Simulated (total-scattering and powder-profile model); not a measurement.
# How far must one measure? G(r) of CoNiP and the range of Q

CoNiP in the hexagonal space group P6̄2m, a = 5.747 Å and c = 3.314 Å (computed by DFT). G(r) was computed from the structure for X-rays, with the data cut at Q = 12, 16 and 25 Å⁻¹.

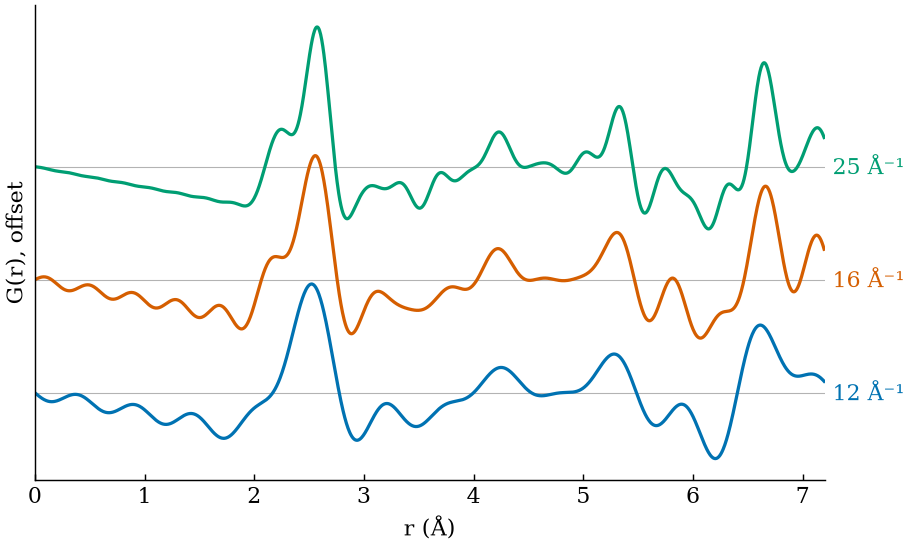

Two distances can be told apart only if they differ by about π/Q_max, which is 0.26 Å at 12 Å⁻¹ and 0.13 Å at 25 Å⁻¹. Thermal motion sets another limit: the pairs at the first distance alone give a peak about 0.20 Å wide, however far the data go. The cut also leaves ripples around every peak, with a period of about 2π/Q_max, 0.52 Å in the lowest curve. They are no distances, though they look like small peaks. Whether CoNiP takes this structure at room conditions isn't tested here.
